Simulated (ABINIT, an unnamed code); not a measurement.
# CsHgF3 (Pm-3m): the empty states on the mesh step of ABINIT by different routes

Wanted: parallel efficiency and the cost of each switch for one step on CsHgF3 (Pm-3m).

Calculated with ABINIT 10.8.3; LDA and many-body steps on it, plane waves.

## (1) Set-up

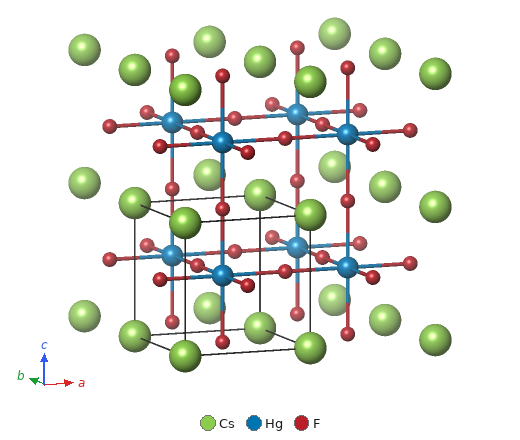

The starting structure, seen slightly off an axis (caesium green, mercury blue, fluorine red). 2×2×2 cells are drawn. Some periodic images of atoms are drawn too.

As a file:

```cif
data_structure
_symmetry_space_group_name_H-M 'P 1'
_symmetry_Int_Tables_number 1
_cell_length_a 4.5700
_cell_length_b 4.5700
_cell_length_c 4.5700
_cell_angle_alpha 90.000
_cell_angle_beta 90.000
_cell_angle_gamma 90.000
_cell_volume 95.44
loop_
_atom_site_label
_atom_site_type_symbol
_atom_site_fract_x
_atom_site_fract_y
_atom_site_fract_z
_atom_site_occupancy
Cs1 Cs 0.00000 0.00000 0.00000 1
Hg2 Hg 0.50000 0.50000 0.50000 1
F3 F 0.00000 0.50000 0.50000 1
F4 F 0.50000 0.00000 0.50000 1
F5 F 0.50000 0.50000 0.00000 1
```

The cell and positions come from the Crystallography Open Database and are kept as given unless a step says otherwise. Spin-orbit coupling is left out unless a step names it.

## (2) Base

This step: ABINIT 10.8.3; DFT, LDA, plane waves, norm-conserving pseudopotentials.

The sums over transitions need many empty states on a uniform mesh; this step solves for them.

Contents of run.abi:

```
acell 3*1.0 Angstrom
rprim 
  4.570000000000 0.000000000000 0.000000000000
  0.000000000000 4.570000000000 0.000000000000
  0.000000000000 0.000000000000 4.570000000000
ntypat 3
znucl 55 80 9
natom 5
typat 1 2 3 3 3
xred 
  0.000000000000 0.000000000000 0.000000000000
  0.500000000000 0.500000000000 0.500000000000
  0.000000000000 0.500000000000 0.500000000000
  0.500000000000 0.000000000000 0.500000000000
  0.500000000000 0.500000000000 0.000000000000
pp_dirpath "pseudos"
pseudos "Cs.upf, Hg.upf, F.upf"
ecut 36
ngkpt 2 2 2
nshiftk 1
shiftk 0 0 0
kptopt 1
chksymbreak 0
iscf -2
irdden 1
istwfk *1
nband 105
nbdbuf 8
tolwfr 1e-09
nstep 60
prtvol 0
indata_prefix "in"
outdata_prefix "out"
tmpdata_prefix "tmp"
```

The run is started by

```sh
OMP_NUM_THREADS=1 mpirun -n 56 abinit run.abi > log
```

Numbers of over 12 decimals in the logs are rounded to 6 here.

What it wrote:

```text
.Version 10.8.3 of ABINIT. v10.8.2 released Aug 2026.

 Symmetries : space group Pm -3 m (#221); Bravais cP (primitive cubic)
[... echo of the input left out ...]
== DATASET  1 ==================================================================
-   mpi_nproc: 56, omp_nthreads: 1 (-1 if OMP is not activated)
-    --> not optimal distribution: autoparal keyword recommended in input file <--

--- !DatasetInfo
iteration_state: {dtset: 1, }
dimensions: {natom: 5, nkpt: 4, mband: 105, nsppol: 1, nspinor: 1, nspden: 1, mpw: 6704, }
cutoff_energies: {ecut:  36.0, pawecutdg:  -1.0, }
electrons: {nelect:   5.00000000E+01, charge:   0.00000000E+00, occopt:   1.00000000E+00, tsmear:   1.00000000E-02, }

 Real(R)+Recip(G) space primitive vectors, cartesian coordinates (Bohr,Bohr^-1):
 R(1)=  8.6360484  0.0000000  0.0000000  G(1)=  0.1157937  0.0000000  0.0000000
 R(2)=  0.0000000  8.6360484  0.0000000  G(2)=  0.0000000  0.1157937  0.0000000
 R(3)=  0.0000000  0.0000000  8.6360484  G(3)=  0.0000000  0.0000000  0.1157937
 Unit cell volume ucvol=  6.4408799E+02 bohr^3
 Angles (23,13,12)=  9.00000000E+01  9.00000000E+01  9.00000000E+01 degrees

 getcut: wavevector=  0.0000  0.0000  0.0000  ngfft=  48  48  48
         ecut(hartree)=     36.000   => boxcut(ratio)=   2.05783

--- Pseudopotential description ------------------------------------------------
- Cs Generated using ONCVPSP code by D. R. Hamann
- 55.00000   9.00000  201201                  znucl, zion, pspdat
12 -1012 3 -1 2328                            pspcod,pspxc,lmax,lloc,mmax
     nproj     2     2     2     2
  pspatm : epsatm=   21.68725381
         --- l  ekb(1:nproj) -->
             0    6.247599    0.778427
             1    6.343167    0.797067
             2    3.778962    0.917083
[...]
pspatm: atomic psp has been read  and splines computed

- Hg Generated using ONCVPSP code by D. R. Hamann
- 80.00000  20.00000  180309                  znucl, zion, pspdat
12 -1012 3 -1 1232                            pspcod,pspxc,lmax,lloc,mmax
     nproj     2     2     2     1
  pspatm : epsatm=   30.57019117
         --- l  ekb(1:nproj) -->
[...]
3    0.991314
 pspatm: atomic psp has been read  and splines computed

- F Generated using ONCVPSP code by D. R. Hamann
-  9.00000   7.00000  201202                  znucl, zion, pspdat
12 -1012 2 -1 824                             pspcod,pspxc,lmax,lloc,mmax
     nproj     2     2     1     0
  pspatm : epsatm=    4.94580260
         --- l  ekb(1:nproj) -->
[...]
2   -2.364936
 pspatm: atomic psp has been read  and splines computed

--------------------------------------------------------------------------------

================================================================================
 prteigrs : about to open file out_EIG
 Non-SCF case, kpt    1 (  0.00000  0.00000  0.00000), residuals and eigenvalues=
  5.68E-10  2.68E-10  4.32E-10  4.88E-10  1.60E-10  1.77E-10  7.66E-10  1.72E-10
  2.10E-10  3.91E-10  7.53E-10  2.53E-10  4.32E-10  6.64E-10  6.96E-10  9.58E-10
  1.08E-10  4.57E-10  4.28E-10  4.97E-10  6.49E-10  7.50E-10  1.92E-10  3.59E-10
[...]
5.04E-06
 -4.0506E+00 -2.1481E+00 -2.1481E+00 -2.1481E+00 -6.8346E-01 -6.7148E-01
 -6.7148E-01 -6.0483E-01 -1.2760E-01 -1.2760E-01 -1.2760E-01 -6.9778E-02
 -6.9778E-02 -6.9778E-02 -5.1170E-02 -5.1170E-02 -4.6449E-02 -4.6449E-02
[...]
1.4983E+00  1.5205E+00  1.5205E+00  1.5205E+00  1.5862E+00  1.5862E+00
  1.5936E+00  1.5936E+00  1.5936E+00  1.6597E+00  1.7117E+00  1.7117E+00
[...]
prteigrs : prtvol=0 or 1, do not print more k-points.

--- !ResultsGS
iteration_state: {dtset: 1, }
comment   : Summary of ground state results
lattice_vectors:
- [  8.6360484,   0.0000000,   0.0000000, ]
- [  0.0000000,   8.6360484,   0.0000000, ]
- [  0.0000000,   0.0000000,   8.6360484, ]
lattice_lengths: [   8.63605,    8.63605,    8.63605, ]
lattice_angles: [ 90.000,  90.000,  90.000, ] # degrees, (23, 13, 12)
lattice_volume:   6.4408799E+02
convergence: {deltae:  0.000E+00, res2:  0.000E+00, residm:  9.963E-10, diffor:  0.000E+00, }
etotal    :  -2.63997381E+02
entropy   :   0.00000000E+00
fermie    :   9.12950212E-02
cartesian_stress_tensor: null
pressure_GPa: null
xred      :
- [  0.0000E+00,   0.0000E+00,   0.0000E+00, Cs]
- [  5.0000E-01,   5.0000E-01,   5.0000E-01, Hg]
- [  0.0000E+00,   5.0000E-01,   5.0000E-01,  F]
- [  5.0000E-01,   0.0000E+00,   5.0000E-01,  F]
- [  5.0000E-01,   5.0000E-01,   0.0000E+00,  F]
cartesian_forces: null
force_length_stats: {min: null, max: null, mean: null, }

 Integrated electronic density in atomic spheres:
 ------------------------------------------------
 Atom  Sphere_radius  Integrated_density
[...]
================================================================================

 ----iterations are completed or convergence reached----

 Mean square residual over all n,k,spin=   49.404E-11; max=  99.628E-11
 reduced coordinates (array xred) for    5 atoms
[...]
0.500000000000      0.000000000000      0.500000000000
       0.500000000000      0.500000000000      0.000000000000

 cartesian coordinates (angstrom) at end:
    1      0.000000     0.000000     0.000000
    2      2.285000     2.285000     2.285000
    3      0.000000     2.285000     2.285000
    4      2.285000     0.000000     2.285000
    5      2.285000     2.285000     0.000000
 length scales=  1.889726125908  1.889726125908  1.889726125908 bohr
              =  1.000000000000  1.000000000000  1.000000000000 angstroms
 prteigrs : about to open file out_EIG
 Eigenvalues (hartree) for nkpt=   4  k points:
 kpt#   1, nband=105, wtk=  0.12500, kpt=  0.0000  0.0000  0.0000 (reduced coord)
[...]
1.49834    1.49834    1.49834    1.52051    1.52051    1.52051    1.58625    1.58625
   1.59363    1.59363    1.59363    1.65973    1.71170    1.71171    1.71364    1.75043
   1.75043
 prteigrs : prtvol=0 or 1, do not print more k-points.

== END DATASET(S) ==============================================================
================================================================================

 -outvars: echo values of variables after computation  --------
            nband         105
             nkpt           4
          spgroup         221
 [... the other variables as echoed above ...]

 Calculation completed.
```

The job ended after 41 s (56 MPI ranks of Arm Neoverse N1, host not shared; peak memory 3.4 GiB; 38 min of CPU time).

Numbers from this step:

| Item | Value |
| --- | --- |
| gap | 0.4452 eV |
| k of the valence top | 0.5, 0.5, 0 |
| k of the conduction bottom | 0, 0, 0 |
| least direct gap | 2.582 eV |
| k points computed | 4 |
| lowest point of the top converged band, above the valence top | 40.88 eV |

On this mesh the gap is 0.445 eV.

The density comes from a self-consistent run that is not shown.

## (3) Ranks (8 × 1)

run.abi is that of step 2.

The run is started by

```sh
OMP_NUM_THREADS=1 mpirun -n 8 abinit run.abi > log
```

What it wrote:

```text
.Version 10.8.3 of ABINIT. v10.8.2 released Aug 2026.

 Symmetries : space group Pm -3 m (#221); Bravais cP (primitive cubic)
[... echo of the input left out ...]
== DATASET  1 ==================================================================
-   mpi_nproc: 8, omp_nthreads: 1 (-1 if OMP is not activated)
-    --> not optimal distribution: autoparal keyword recommended in input file <--

--- !DatasetInfo
iteration_state: {dtset: 1, }
dimensions: {natom: 5, nkpt: 4, mband: 105, nsppol: 1, nspinor: 1, nspden: 1, mpw: 6704, }
cutoff_energies: {ecut:  36.0, pawecutdg:  -1.0, }
[...]
1.49834    1.49834    1.49834    1.52051    1.52051    1.52051    1.58625    1.58625
   1.59363    1.59363    1.59363    1.65973    1.71170    1.71171    1.71364    1.75043
   1.75043
 prteigrs : prtvol=0 or 1, do not print more k-points.

== END DATASET(S) ==============================================================
================================================================================

 -outvars: echo values of variables after computation  --------
            nband         105
             nkpt           4
          spgroup         221
 [... the other variables as echoed above ...]

 Calculation completed.
```

Run time: 41 s. Hardware: 8 MPI ranks; peak memory 0.58 GiB.

Numbers from this step:

```yaml
gap: 0.4452 eV
k_of_the_valence_top: 0.5, 0.5, 0
k_of_the_conduction_bottom: 0, 0, 0
least_direct_gap: 2.582 eV
k_points_computed: 4
lowest_point_of_the_top_converged_band_above_the_valence_top: 40.88 eV
```

On this mesh the gap is 0.445 eV.

## (4) Ranks (16 × 1)

run.abi is that of step 3.

The run is started by

```sh
OMP_NUM_THREADS=1 mpirun -n 16 abinit run.abi > log
```

What it wrote:

```text
.Version 10.8.3 of ABINIT. v10.8.2 released Aug 2026.

 Symmetries : space group Pm -3 m (#221); Bravais cP (primitive cubic)
[... echo of the input left out ...]
== DATASET  1 ==================================================================
-   mpi_nproc: 16, omp_nthreads: 1 (-1 if OMP is not activated)
-    --> not optimal distribution: autoparal keyword recommended in input file <--

--- !DatasetInfo
iteration_state: {dtset: 1, }
dimensions: {natom: 5, nkpt: 4, mband: 105, nsppol: 1, nspinor: 1, nspden: 1, mpw: 6704, }
cutoff_energies: {ecut:  36.0, pawecutdg:  -1.0, }
[...]
1.49834    1.49834    1.49834    1.52051    1.52051    1.52051    1.58625    1.58625
   1.59363    1.59363    1.59363    1.65973    1.71170    1.71171    1.71364    1.75043
   1.75043
 prteigrs : prtvol=0 or 1, do not print more k-points.

== END DATASET(S) ==============================================================
================================================================================

 -outvars: echo values of variables after computation  --------
            nband         105
             nkpt           4
          spgroup         221
 [... the other variables as echoed above ...]

 Calculation completed.
```

Run time: 41 s. Hardware: 16 MPI ranks; peak memory 1 GiB.

Numbers from this step:

```yaml
gap: 0.4452 eV
k_of_the_valence_top: 0.5, 0.5, 0
k_of_the_conduction_bottom: 0, 0, 0
least_direct_gap: 2.582 eV
k_points_computed: 4
lowest_point_of_the_top_converged_band_above_the_valence_top: 40.88 eV
```

On this mesh the gap is 0.445 eV.

## (5) LOBPCG

run.abi, as its differences from that of step 4:

```diff
@@ -31,2 +31,7 @@
 prtvol 0
+wfoptalg 114
+paral_kgb 1
+np_spkpt 4
+npband 1
+npfft 1
 indata_prefix "in"
```

The run is started by

```sh
OMP_NUM_THREADS=1 mpirun -n 4 abinit run.abi > log
```

What it wrote:

```text
.Version 10.8.3 of ABINIT. v10.8.2 released Aug 2026.

 Symmetries : space group Pm -3 m (#221); Bravais cP (primitive cubic)
[... echo of the input left out ...]
== DATASET  1 ==================================================================
-   mpi_nproc: 4, omp_nthreads: 1 (-1 if OMP is not activated)

--- !DatasetInfo
iteration_state: {dtset: 1, }
dimensions: {natom: 5, nkpt: 4, mband: 105, nsppol: 1, nspinor: 1, nspden: 1, mpw: 6704, }
cutoff_energies: {ecut:  36.0, pawecutdg:  -1.0, }
[...]
1.49834    1.49834    1.49834    1.52051    1.52051    1.52051    1.58625    1.58625
   1.59363    1.59363    1.59363    1.65973    1.71170    1.71170    1.71172    1.75043
   1.75043
 prteigrs : prtvol=0 or 1, do not print more k-points.

== END DATASET(S) ==============================================================
================================================================================

 -outvars: echo values of variables after computation  --------
            nband         105
             nkpt           4
          spgroup         221
 [... the other variables as echoed above ...]

 Calculation completed.
```

Elapsed: 45 s, on 4 MPI ranks; peak memory 0.77 GiB.

This step gave:

```
gap                                                           : 0.4452 eV
k of the valence top                                          : 0.5, 0.5, 0
k of the conduction bottom                                    : 0, 0, 0
least direct gap                                              : 2.582 eV
k points computed                                             : 4
lowest point of the top converged band, above the valence top : 40.88 eV
```

On this mesh the gap is 0.445 eV.

## (6) Chebyshev filtering

run.abi, as its differences from that of step 5:

```diff
@@ -31,3 +31,3 @@
 prtvol 0
-wfoptalg 114
+wfoptalg 111
 paral_kgb 1
```

What it wrote:

```text
.Version 10.8.3 of ABINIT. v10.8.2 released Aug 2026.

 Symmetries : space group Pm -3 m (#221); Bravais cP (primitive cubic)
[... echo of the input left out ...]
== DATASET  1 ==================================================================
-   mpi_nproc: 4, omp_nthreads: 1 (-1 if OMP is not activated)

--- !DatasetInfo
iteration_state: {dtset: 1, }
dimensions: {natom: 5, nkpt: 4, mband: 105, nsppol: 1, nspinor: 1, nspden: 1, mpw: 6704, }
cutoff_energies: {ecut:  36.0, pawecutdg:  -1.0, }
[...]
1.49834    1.49834    1.49834    1.52051    1.52051    1.52051    1.58625    1.58625
   1.59363    1.59363    1.59363    1.65973    1.71171    1.71172    1.71379    1.75058
   1.75067
 prteigrs : prtvol=0 or 1, do not print more k-points.

== END DATASET(S) ==============================================================
================================================================================

 -outvars: echo values of variables after computation  --------
            nband         105
             nkpt           4
          spgroup         221
 [... the other variables as echoed above ...]

 Calculation completed.
```

It took 2.1 min on 4 MPI ranks; peak memory 0.6 GiB.

Numbers from this step:

| Quantity | Value |
| --- | --- |
| gap | 0.4452 eV |
| k of the valence top | 0.5, 0.5, 0 |
| k of the conduction bottom | 0, 0, 0 |
| least direct gap | 2.582 eV |
| k points computed | 4 |
| lowest point of the top converged band, above the valence top | 40.88 eV |

On this mesh the gap is 0.445 eV.

## (7) Line minimisations

run.abi, as its differences from that of step 6:

```diff
@@ -31,7 +31,3 @@
 prtvol 0
-wfoptalg 111
-paral_kgb 1
-np_spkpt 4
-npband 1
-npfft 1
+nline 2
 indata_prefix "in"
```

The run is started by

```sh
OMP_NUM_THREADS=1 mpirun -n 56 abinit run.abi > log
```

What it wrote:

```text
.Version 10.8.3 of ABINIT. v10.8.2 released Aug 2026.

 Symmetries : space group Pm -3 m (#221); Bravais cP (primitive cubic)
[... echo of the input left out ...]
== DATASET  1 ==================================================================
-   mpi_nproc: 56, omp_nthreads: 1 (-1 if OMP is not activated)
-    --> not optimal distribution: autoparal keyword recommended in input file <--

--- !DatasetInfo
iteration_state: {dtset: 1, }
dimensions: {natom: 5, nkpt: 4, mband: 105, nsppol: 1, nspinor: 1, nspden: 1, mpw: 6704, }
cutoff_energies: {ecut:  36.0, pawecutdg:  -1.0, }
[...]
1.49834    1.49834    1.49834    1.52051    1.52051    1.52051    1.58625    1.58625
   1.59363    1.59363    1.59363    1.65973    1.71170    1.71178    1.71670    1.75043
   1.75049
 prteigrs : prtvol=0 or 1, do not print more k-points.

== END DATASET(S) ==============================================================
================================================================================

 -outvars: echo values of variables after computation  --------
            nband         105
             nkpt           4
          spgroup         221
 [... the other variables as echoed above ...]

 Calculation completed.
```

Elapsed: 62 s, on 56 MPI ranks; peak memory 3.4 GiB; 58 min of CPU time.

This step gave:

| Quantity | Value |
| --- | --- |
| gap | 0.4452 eV |
| k of the valence top | 0.5, 0.5, 0 |
| k of the conduction bottom | 0, 0, 0 |
| least direct gap | 2.582 eV |
| k points computed | 4 |
| lowest point of the top converged band, above the valence top | 40.88 eV |

On this mesh the gap is 0.445 eV.

(Continued in part 2 of 2.)

[Paths, hosts, dates, memory and timing lines, banners, echoed tables and standing remarks are left out of the program output.]

[Logs are printed without paths, hosts, clocks, repeated set-up lines and the standing remarks that a program may print on its own settings, such as how far it seeks lower states.]

[Runs of the session that timed out or met a known fault of the program may be left out.]

[Hosts, paths, dates, database ids (printed as entryN), source tags and the programs' standing remarks are cut or masked in the printed files.]

[G0W0 gaps are taken among the corrected bands and points alone; a level outside them can change the order at an edge.]

[Where the unnamed code stands beside ABINIT at settings called matched, ABINIT's density can come from a denser mesh and the files from another edition; pairs whose starting gaps differed by over 0.03 eV were left out, so agreement reads better than it is.]
